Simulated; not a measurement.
# Al2O3 (R-3c): V_O, q = +1

How does the lattice of Al2O3 (R-3c) respond to V_O at charge +1, and which states lie at the filling edge? The model is a cell of 80 host atoms with 1 O taken out.

Calculated with an electronic-structure code; plane-wave PAW DFT, PBEsol; relaxation and single points of a defect supercell at fixed charge in a uniform background.

## (1) Set-up

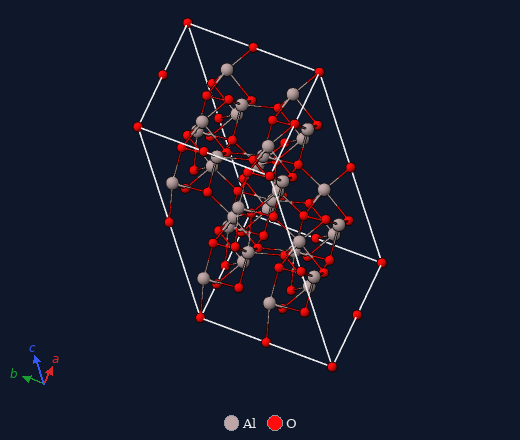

Start, viewed slightly off an axis; aluminium light grey, oxygen red. Bonds to atoms that aren't drawn are left out. Some periodic images of atoms are drawn too.

The cell holds 79 atoms: 32 Al and 47 O. Its edges and angles: a = 10.124 Å, b = 10.124 Å, c = 10.124 Å, α = 55.3°, β = 55.3°, γ = 55.3°. It derives from Al2O3 (space group R-3c). Nearest the centre at fractional (0.625, 0.278, 0.472): Al41 at 1.83 Å, Al2 at 1.83 Å, Al52 at 1.94 Å, Al53 at 1.94 Å, O16 at 2.49 Å, O79 at 2.49 Å, O57 at 2.58 Å, O18 at 2.58 Å. The cell carries charge +1.

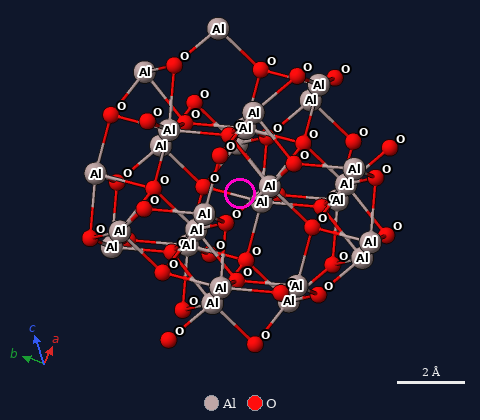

The atoms within 5 Å of the centre. A ring marks the centre wherever it is empty.

Known beforehand: the electronic dielectric constant, (3.29, 3.29, 3.26), and the static one, (9.66, 9.66, 11.75), from a response run on this crystal (DFPT, PBEsol) at that run's own cell.

The relaxed host is scaled by −1.5 % along all axes; the dielectric constants are those of the unstrained host.

The cell's shortest repeat is 9.4 Å.

The run is spin-polarised, with the moment locked to 1 μB.

## (2) Relaxation, PBEsol

Each atom starts 0.05 Å or so off its site in a random direction: a symmetric start keeps its symmetry, and would miss off-centre moves and Jahn–Teller distortions. Forces are taken at one point at (¼, ¼, ¼). The cell holds 1 electron fewer than the neutral one, with a uniform background that keeps it neutral on the whole. The electron count is odd, so at least one spin is unpaired; this run locks the moment at 1 μB.

The input, qp1_M1.relax/input.yaml:

```yaml
crystal:
  lattice:
    - [4.70170575, 2.71453108, 8.54511639]
    - [-4.70170575, 2.71453108, 8.54511639]
    - [0.0, -5.42906216, 8.54511639]
  atoms:
    - { symbol: Al, position: [0.3239766, 0.3239766, 0.3239766] }
    - { symbol: Al, position: [0.4260234, 0.4260234, 0.4260234] }
    - { symbol: Al, position: [0.0739766, 0.0739766, 0.0739766] }
    - { symbol: Al, position: [0.1760234, 0.1760234, 0.1760234] }
    - { symbol: O, position: [0.22208415, 0.02791585, 0.375] }
    - { symbol: O, position: [0.47208415, 0.125, 0.27791585] }
    - { symbol: O, position: [0.02791585, 0.375, 0.22208415] }
    - { symbol: O, position: [0.375, 0.22208415, 0.02791585] }
    - { symbol: O, position: [0.125, 0.27791585, 0.47208415] }
    - { symbol: O, position: [0.27791585, 0.47208415, 0.125] }
    - { symbol: Al, position: [0.3239766, 0.3239766, 0.8239766] }
    - { symbol: Al, position: [0.4260234, 0.4260234, 0.9260234] }
    - { symbol: Al, position: [0.0739766, 0.0739766, 0.5739766] }
    - { symbol: Al, position: [0.1760234, 0.1760234, 0.6760234] }
    - { symbol: O, position: [0.22208415, 0.02791585, 0.875] }
    - { symbol: O, position: [0.47208415, 0.125, 0.77791585] }
    - { symbol: O, position: [0.02791585, 0.375, 0.72208415] }
    - { symbol: O, position: [0.375, 0.22208415, 0.52791585] }
    - { symbol: O, position: [0.125, 0.27791585, 0.97208415] }
    - { symbol: O, position: [0.27791585, 0.47208415, 0.625] }
    - { symbol: Al, position: [0.3239766, 0.8239766, 0.3239766] }
    - { symbol: Al, position: [0.4260234, 0.9260234, 0.4260234] }
    - { symbol: Al, position: [0.0739766, 0.5739766, 0.0739766] }
    - { symbol: Al, position: [0.1760234, 0.6760234, 0.1760234] }
    - { symbol: O, position: [0.22208415, 0.52791585, 0.375] }
    - { symbol: O, position: [0.47208415, 0.625, 0.27791585] }
    - { symbol: O, position: [0.02791585, 0.875, 0.22208415] }
    - { symbol: O, position: [0.375, 0.72208415, 0.02791585] }
    - { symbol: O, position: [0.125, 0.77791585, 0.47208415] }
    - { symbol: O, position: [0.27791585, 0.97208415, 0.125] }
    - { symbol: Al, position: [0.3239766, 0.8239766, 0.8239766] }
    - { symbol: Al, position: [0.4260234, 0.9260234, 0.9260234] }
    - { symbol: Al, position: [0.0739766, 0.5739766, 0.5739766] }
    - { symbol: Al, position: [0.1760234, 0.6760234, 0.6760234] }
    - { symbol: O, position: [0.22208415, 0.52791585, 0.875] }
    - { symbol: O, position: [0.47208415, 0.625, 0.77791585] }
    - { symbol: O, position: [0.02791585, 0.875, 0.72208415] }
    - { symbol: O, position: [0.375, 0.72208415, 0.52791585] }
    - { symbol: O, position: [0.125, 0.77791585, 0.97208415] }
    - { symbol: O, position: [0.27791585, 0.97208415, 0.625] }
    - { symbol: Al, position: [0.8239766, 0.3239766, 0.3239766] }
    - { symbol: Al, position: [0.9260234, 0.4260234, 0.4260234] }
    - { symbol: Al, position: [0.5739766, 0.0739766, 0.0739766] }
    - { symbol: Al, position: [0.6760234, 0.1760234, 0.1760234] }
    - { symbol: O, position: [0.72208415, 0.02791585, 0.375] }
    - { symbol: O, position: [0.97208415, 0.125, 0.27791585] }
    - { symbol: O, position: [0.52791585, 0.375, 0.22208415] }
    - { symbol: O, position: [0.875, 0.22208415, 0.02791585] }
    - { symbol: O, position: [0.77791585, 0.47208415, 0.125] }
    - { symbol: Al, position: [0.8239766, 0.3239766, 0.8239766] }
    - { symbol: Al, position: [0.9260234, 0.4260234, 0.9260234] }
    - { symbol: Al, position: [0.5739766, 0.0739766, 0.5739766] }
    - { symbol: Al, position: [0.6760234, 0.1760234, 0.6760234] }
    - { symbol: O, position: [0.72208415, 0.02791585, 0.875] }
    - { symbol: O, position: [0.97208415, 0.125, 0.77791585] }
    - { symbol: O, position: [0.52791585, 0.375, 0.72208415] }
    - { symbol: O, position: [0.875, 0.22208415, 0.52791585] }
    - { symbol: O, position: [0.625, 0.27791585, 0.97208415] }
    - { symbol: O, position: [0.77791585, 0.47208415, 0.625] }
    - { symbol: Al, position: [0.8239766, 0.8239766, 0.3239766] }
    - { symbol: Al, position: [0.9260234, 0.9260234, 0.4260234] }
    - { symbol: Al, position: [0.5739766, 0.5739766, 0.0739766] }
    - { symbol: Al, position: [0.6760234, 0.6760234, 0.1760234] }
    - { symbol: O, position: [0.72208415, 0.52791585, 0.375] }
    - { symbol: O, position: [0.97208415, 0.625, 0.27791585] }
    - { symbol: O, position: [0.52791585, 0.875, 0.22208415] }
    - { symbol: O, position: [0.875, 0.72208415, 0.02791585] }
    - { symbol: O, position: [0.625, 0.77791585, 0.47208415] }
    - { symbol: O, position: [0.77791585, 0.97208415, 0.125] }
    - { symbol: Al, position: [0.8239766, 0.8239766, 0.8239766] }
    - { symbol: Al, position: [0.9260234, 0.9260234, 0.9260234] }
    - { symbol: Al, position: [0.5739766, 0.5739766, 0.5739766] }
    - { symbol: Al, position: [0.6760234, 0.6760234, 0.6760234] }
    - { symbol: O, position: [0.72208415, 0.52791585, 0.875] }
    - { symbol: O, position: [0.97208415, 0.625, 0.77791585] }
    - { symbol: O, position: [0.52791585, 0.875, 0.72208415] }
    - { symbol: O, position: [0.875, 0.72208415, 0.52791585] }
    - { symbol: O, position: [0.625, 0.77791585, 0.97208415] }
    - { symbol: O, position: [0.77791585, 0.97208415, 0.625] }
  host:
    repeats: [2, 2, 2]
    atoms:
      - { symbol: Al, position: [0.6479532, 0.6479532, 0.6479532] }
      - { symbol: Al, position: [0.8520468, 0.8520468, 0.8520468] }
      # ... 8 more atoms of the perfect host
total_charge: 1
basis:
  ecutwfc: 420
  xc_grid: 2
hamiltonian:
  xc: pbesol
  pseudopotentials: { kind: paw, paw: { folder: soft_1 }, xc_functional: pbe }
kpoints:
  mp_grid: { grid: [1, 1, 1], shift: [0.25, 0.25, 0.25] }
magnetization:
  spin_polarized: true
  initial_magnetization: 1
  spin_locking: { lock_magnetization: hard }
scf:
  occupations: { method: fixed }
  max_iter: 60
output:
  forces: true
  charged_corrections:
    epsilon: [3.29, 3.29, 3.26]
    static_epsilon: [9.66, 9.66, 11.75]
    defect_position: [0.625, 0.277916, 0.472084]
relax:
  f_tol: 0.02
  max_steps: 80
  random_displacement: { amplitude: 0.05, seed: 178 }
checkpoint:
  write: "../qp1_M1.relax.run"
  compress: false
  write_wavefunctions: true
  write_every: 100000
```

Run with:

```console
$ dft run input.yaml --threads 4 --pin off --max-ram 7536MiB --backend cpu --events-out ev --progress --plain --runs-dir out
```

Numbers of over 12 decimals in the logs are rounded to 6 here.

Log:

```text
[... repeated set-up lines and file paths are left out, and long positions are rounded to six places ...]
Engine: dft, x86_64-unknown-linux-gnu
Pseudopotentials: kind: paw
Pseudopotential: Al, paw, valence charge 3, recommended cutoff 420 eV (normal), soft_1/Al.paw
Pseudopotential: O, paw, valence charge 6, recommended cutoff 420 eV (normal), soft_1/O.paw
Functional definition: PBEsol
  exchange = pbesol_x
  correlation = pbesol_c
Crystal: 79 atoms, lattice volume = 654.364 Å³
Basis set: ecut = 420 eV, 12761 PW (Γ), exchange–correlation on 144×144×144 points (8 copies of the dense FFT grid, shifted against one another)
Bands: 268, of which v1, the nominal top of the filled ones, is band 189 counted from 1 (188 counted from 0)
Symmetry: 1 space group operations
k-points: 1
Non-local potential: Al, projectors of the file, l = 0: 2, l = 1: 2, l = 2: 1
Non-local potential: O, projectors of the file, l = 0: 2, l = 1: 2, l = 2: 1
PAW form: soft (Blöchl's): semilocal exchange-correlation on the pseudo side does not see the compensation charge
PAW frozen core: Al, regenerated for the run's functional, and the local potential with it (the file was generated under x = pbe(κ = 0.804, μ = 0.219515), c = pbe(β = 0.066725))
PAW frozen core: O, regenerated for the run's functional, and the local potential with it (the file was generated under x = pbe(κ = 0.804, μ = 0.219515), c = pbe(β = 0.066725))
PAW one-centre angular grid: Al, 110 points (default); XC on 64 Gauss nodes
PAW one-centre angular grid: O, 110 points (default); XC on 64 Gauss nodes
Initial density: superposition of atomic densities (chi_scale 0.1, normalization cell, long waves kept (reshape's long-wave potential 0.21 eV rms))
Starting moments: Σ|m| = 1 μB on 79 of 79 sites
Initial wavefunctions: pseudopotential atomic-orbital guess
Functional: x = pbesol(κ = 0.804, μ = 0.123457), c = pbesol(β = 0.046)
SCF iter   1: F=—  HF=-43302.896112 eV  |F-HF|=—  |Δ(HF+E_count)|=         —  Δρ=6.57e-2 (↑6.46e-2 ↓6.57e-2)  dr2=1.04e2  dr2_m=9.59e-2  M=1.000 μB ∫|m|=1.017 μB  β_m=0.30  ethr=3.10e-3  ⟨swp⟩=5.0  Hψ=1646  notcnv=0  defer=150
preconditioner: auto → Resta (q_TF=auto, 2.489 Å⁻¹)  ε∞=3.3  [insulator: Δε(μ)=3.315 eV  Ē_g=18.763 eV  n_scr=168 (ndim 8)  ℏωp=28.2 eV  f_vac=0.000  ε∞_Penn≈3.3]
spin=Collinear: Resta preconditioning applied to the charge; magnetization (m = ρ↑ − ρ↓) channel mixes plain (no charge-response kernel on spin).
SCF iter   2: F=—  HF=-43279.929080 eV  |F-HF|=—  |Δ(HF+E_count)|=    2.30e1  Δρ=3.15e-2 (↑3.08e-2 ↓3.15e-2)  dr2=2.55e1  dr2_m=4.84e-2  M=1.000 μB ∫|m|=1.014 μB  β_m=0.43  ethr=3.10e-3  ⟨swp⟩=2.5  Hψ=915  notcnv=0  defer=152
SCF iter   3: F=—  HF=-43272.858165 eV  |F-HF|=—  |Δ(HF+E_count)|=    7.07e0  Δρ=1.30e-2 (↑1.28e-2 ↓1.30e-2)  dr2=2.13e0  dr2_m=7.77e-3  M=1.000 μB ∫|m|=1.045 μB  β_m=0.70  ethr=3.10e-3  ⟨swp⟩=2.0  Hψ=803  notcnv=0  defer=153
SCF iter   4: F=—  HF=-43272.435973 eV  |F-HF|=—  |Δ(HF+E_count)|=   4.22e-1  Δρ=1.05e-3 (↑1.05e-3 ↓9.74e-4)  dr2=1.89e-2  dr2_m=9.57e-5  M=1.000 μB ∫|m|=1.042 μB  β_m=0.74  ethr=5.64e-4  ⟨swp⟩=2.0  Hψ=557  notcnv=0  defer=155
SCF iter   5: F=—  HF=-43272.440692 eV  |F-HF|=—  |Δ(HF+E_count)|=   4.72e-3  Δρ=4.35e-4 (↑4.35e-4 ↓4.31e-4)  dr2=3.31e-3  dr2_m=1.55e-5  M=1.000 μB ∫|m|=1.033 μB  β_m=0.75  ethr=5.00e-6  ⟨swp⟩=2.5  Hψ=766  notcnv=0  defer=155
SCF iter   6: F=—  HF=-43272.441718 eV  |F-HF|=—  |Δ(HF+E_count)|=   1.03e-3  Δρ=2.00e-4 (↑2.00e-4 ↓1.91e-4)  dr2=7.43e-4  dr2_m=2.95e-6  M=1.000 μB ∫|m|=1.032 μB  β_m=0.76  ethr=8.79e-7  ⟨swp⟩=2.0  Hψ=840  notcnv=0  defer=155
SCF iter   7: F=—  HF=-43272.441811 eV  |F-HF|=—  |Δ(HF+E_count)|=   9.29e-5  Δρ=5.24e-5 (↑5.24e-5 ↓5.02e-5)  dr2=6.06e-5  dr2_m=3.27e-7  M=1.000 μB ∫|m|=1.031 μB  β_m=0.85  ethr=1.97e-7  ⟨swp⟩=2.0  Hψ=670  notcnv=0  defer=155
SCF iter   8: F=—  HF=-43272.441846 eV  |F-HF|=—  |Δ(HF+E_count)|=   3.45e-5  Δρ=3.03e-5 (↑2.88e-5 ↓3.03e-5)  dr2=1.65e-5  dr2_m=1.75e-8  M=1.000 μB ∫|m|=1.031 μB  β_m=0.70  ethr=2.65e-9  ⟨swp⟩=4.0  Hψ=1504  notcnv=0
SCF iter   9: F=-43272.441844 eV  HF=-43272.441844 eV  |F-HF|=1.89e-7  |Δ(HF+E_count)|=   1.58e-6  Δρ=4.64e-6 (↑4.64e-6 ↓4.19e-6)  dr2=3.05e-7  dr2_m=3.85e-9  M=1.000 μB ∫|m|=1.030 μB  ethr=2.65e-9  ⟨swp⟩=3.0  Hψ=1204  notcnv=0
SCF 1 converged in 9 iterations: F = -43272.441844 eV  dr2 = 3.05e-7
  greatest PAW one-centre occupation: 0.861 electrons in one spin orbital (limit 2), on the O atom at site 15 (counted from 0), in its partial waves of l = 0
relax step   1: F+E_penalty+E_count = -43272.44184438 eV  Δ(F+E_penalty+E_count) = +0.000e0 eV  max|allowed force component| = 2.658e0 eV/Å  Δτ_max = 0.0000 Å  (9 SCF iters, dr2 threshold 1.00e-5 eV, accepted)
[... the SCF cycles and remarks between the steps are left out from here to the last step ...]
relax step   2: F+E_penalty+E_count = -43274.51511782 eV  Δ(F+E_penalty+E_count) = -2.073e0 eV  max|allowed force component| = 1.580e0 eV/Å  Δτ_max = 0.0774 Å  (5 SCF iters, dr2 threshold 1.00e-4 eV, accepted)
relax step   3: F+E_penalty+E_count = -43275.59225596 eV  Δ(F+E_penalty+E_count) = -1.077e0 eV  max|allowed force component| = 1.201e-1 eV/Å  Δτ_max = 0.0730 Å  (6 SCF iters, dr2 threshold 1.00e-4 eV, accepted)
relax step   4: F+E_penalty+E_count = -43275.59702851 eV  Δ(F+E_penalty+E_count) = -4.773e-3 eV  max|allowed force component| = 2.122e-2 eV/Å  Δτ_max = 0.0120 Å  (6 SCF iters, dr2 threshold 9.01e-7 eV, accepted)
SCF iter   1: F=—  HF=-43275.596695 eV  |F-HF|=—  |Δ(HF+E_count)|=         —  Δρ=5.04e-5 (↑5.04e-5 ↓5.02e-5)  dr2=5.73e-5  dr2_m=1.09e-6  M=1.000 μB ∫|m|=1.026 μB  β_m=0.30  ethr=1.66e-7  ⟨swp⟩=4.0  Hψ=1050  notcnv=0  defer=155
SCF iter   2: F=—  HF=-43275.597154 eV  |F-HF|=—  |Δ(HF+E_count)|=   4.59e-4  Δρ=3.55e-5 (↑3.55e-5 ↓3.47e-5)  dr2=2.70e-5  dr2_m=6.58e-7  M=1.000 μB ∫|m|=1.026 μB  β_m=0.62  ethr=1.52e-8  ⟨swp⟩=1.0  Hψ=552  notcnv=0  defer=148
SCF iter   3: F=—  HF=-43275.597148 eV  |F-HF|=—  |Δ(HF+E_count)|=   6.07e-6  Δρ=6.85e-6 (↑6.85e-6 ↓5.73e-6)  dr2=6.78e-7  dr2_m=2.43e-8  M=1.000 μB ∫|m|=1.026 μB  β_m=0.65  ethr=7.15e-9  ⟨swp⟩=2.0  Hψ=671  notcnv=0  defer=149
SCF iter   4: F=—  HF=-43275.597148 eV  |F-HF|=—  |Δ(HF+E_count)|=   4.26e-8  Δρ=2.60e-6 (↑2.60e-6 ↓2.22e-6)  dr2=1.19e-7  dr2_m=2.23e-9  M=1.000 μB ∫|m|=1.026 μB  β_m=0.75  ethr=2.65e-11  ⟨swp⟩=4.0  Hψ=1375  notcnv=0
SCF iter   5: F=-43275.597148 eV  HF=-43275.597148 eV  |F-HF|=4.37e-11  |Δ(HF+E_count)|=   9.39e-9  Δρ=5.37e-7 (↑4.73e-7 ↓5.37e-7)  dr2=4.35e-9  dr2_m=1.62e-10  M=1.000 μB ∫|m|=1.026 μB  ethr=2.65e-11  ⟨swp⟩=3.0  Hψ=1182  notcnv=0
SCF 5 converged in 5 iterations: F = -43275.597148 eV  dr2 = 4.35e-9
relax step   5: F+E_penalty+E_count = -43275.59714768 eV  Δ(F+E_penalty+E_count) = -1.192e-4 eV  max|allowed force component| = 1.721e-3 eV/Å  Δτ_max = 0.0026 Å  (5 SCF iters, accepted)
NSCF: frozen V_eff on 1 k-points
the band table was solved once a step of the walk had ended and its energy, with any forces and stress, was formed, with the checks that follow a solve (2788 applications of the Hamiltonian). They found nothing against the state; [...]
SCF converged after 5 iterations
Magnetization: 1.0000 μB (189.0000 up, 188.0000 down)
Absolute magnetization: 1.0288 μB (∫|ρ↑−ρ↓|, with the PAW one-centre terms)
Spin contamination: 0.0019 ħ² per cell (⟨S²⟩ above its minimum at these occupations)
Per-site moments (μB) at R_I (Å): [(0.000148489, 0.751443), (0.019025, 0.749293), (0.000144944, 0.754163), [... 76 left out ...]
Free energy (F): -43275.597148 eV
Harris-Foulkes:  -43275.597148 eV  (|F-HF|=4.37e-11)
Internal energy: -43275.597148 eV  (E = F + TS)
E sigma→0 (E₀):  -43275.597148 eV
Fermi energy:    10.258936 (↑ 10.258936, ↓ 7.907796) eV
--- Per-component energies (eV) ---
  E_band       = 574.100734
  E_kinetic    = 8976.276539
  E_local      = -15444.794656  (includes V_loc(G=0)·N_el)
  E_nonlocal   = 2789.633940
  E_hartree    = 5892.434315
  E_xc         = -4617.532202
  E_vxc        = -5333.689429  (∫ρ·V_xc dr)
  E_paw        = -22035.577426  (= ΣΔE_a)
  E_vpaw       = -2198.230495  (= ΣTr[D̂ρ^β])
  E_aug_tail   = 0.037428  (compensation charges beyond the density's cutoff)
  E_ewald      = -18838.346067
  E_core_change = 2.270982  (= ΣΔE_core)
  E_smearing   = -0.000000  (= −TS)
  E_closure    = -0.000000  (closes the sum)
  E_deformation_potential = 19.268504  (in the stress; not in F)
  Σ components = -43275.597148   (vs F -43275.597148, Δ=0.00e0)
--- Forces (eV/Å), atoms counted from 1 ---
  atom   1  Al     0.00021407     0.00019642     0.00046433
  atom   2  Al     0.00074795     0.00137701     0.00043540
  [... 13 atoms left out ...]
  atom  16  O     -0.00113360     0.00064857    -0.00016008
  [... 1 atom left out ...]
  atom  18  O      0.00006983     0.00008684    -0.00007916
  [... 22 atoms left out ...]
  atom  41  Al    -0.00058582    -0.00156967    -0.00172120
  [... 3 atoms left out ...]
  atom  45  O     -0.00051989     0.00021692     0.00043785
  [... 6 atoms left out ...]
  atom  52  Al    -0.00011440     0.00027329     0.00005696
  atom  53  Al     0.00045997     0.00158288    -0.00055105
  [... 2 atoms left out ...]
  atom  56  O     -0.00016520    -0.00003894    -0.00009159
  atom  57  O      0.00050983     0.00037603     0.00144504
  [... 21 atoms left out ...]
  atom  79  O      0.00048068    -0.00020303     0.00014597
  max |Σ_I F_I| component: 4.26e-5 eV/Å
--- Charged-cell corrections in eV (Makov–Payne, q = +1.000 e, ε = [9.660, 9.660, 11.750]) ---
  F (periodic)     = -43275.597148  (uncorrected; the corrections below are reported, never added to it)
  E_corr1          = +0.232284  (monopole, q²α_M/2ε̄L, of the cell on which ε is isotropic)
  F Makov-Payne    = -43275.364864  (F + E_corr1; no measured alignment; for a localised charge, not one spread in a band: unchecked)
  no potential alignment in this run, which stands beside a crystal: run the host's input off dft write-host-input, and read the two finished runs by dft place-levels (neither reads a slab, a wire or a sheet, whose cell leaves a vacuum)
--- Band table (eV) ---
  k-point 0 ↑: bands = ["-11.3818", "-10.8395", "-10.4087", "-10.3634", [... 260 left out ...] "21.2361", "21.3340", "21.4256", "21.4532"]
  k-point 0 ↓: bands = ["-11.3738", "-10.8309", "-10.3984", "-10.3503", [... 260 left out ...] "21.2604", "21.3606", "21.4465", "21.4739"]
--- Relaxed structure (5 steps of the walk, 5 accepted, 0 SCFs on fresh bases) ---
  F+E_penalty+E_count = -43275.59714768 eV   max|allowed force component| = 1.721e-3 eV/Å
  atoms:
    - { symbol: Al, position: [0.323032, 0.322976, 0.323263] }
    - { symbol: Al, position: [0.417719, 0.430988, 0.423503] }
    [... 13 atoms left out ...]
    - { symbol: O, position: [0.475320, 0.127921, 0.770431] }
    [... 1 atom left out ...]
    - { symbol: O, position: [0.377847, 0.221855, 0.527896] }
    [... 22 atoms left out ...]
    - { symbol: Al, position: [0.831834, 0.326328, 0.318810] }
    [... 3 atoms left out ...]
    - { symbol: O, position: [0.719778, 0.032530, 0.376403] }
    [... 6 atoms left out ...]
    - { symbol: Al, position: [0.571049, 0.063803, 0.579631] }
    - { symbol: Al, position: [0.678480, 0.170185, 0.686020] }
    [... 2 atoms left out ...]
    - { symbol: O, position: [0.529755, 0.373415, 0.717278] }
    - { symbol: O, position: [0.871680, 0.221922, 0.527956] }
    [... 21 atoms left out ...]
    - { symbol: O, position: [0.774216, 0.979399, 0.621881] }
```

Run time: 34 s. Hardware: 4 threads of Intel Xeon 6975P-C (Granite Rapids), shared host; peak memory 2.2 GiB; 2.2 min of CPU time.

(Part 1 of 2 ends here.)

[Logs are printed without paths, hosts, clocks, repeated set-up lines and the standing remarks that a program may print on its own settings, such as how far it seeks lower states.]

[Hosts, paths, dates, database ids (printed as entryN), source tags and the programs' standing remarks are cut or masked in the printed files.]

[A defect's name tells the site on which it was built; relaxed atoms can leave that site.]

[For some hosts the program warned that the k-mesh of the response run may be too coarse for force constants and the static dielectric constant; such warnings are not shown here.]
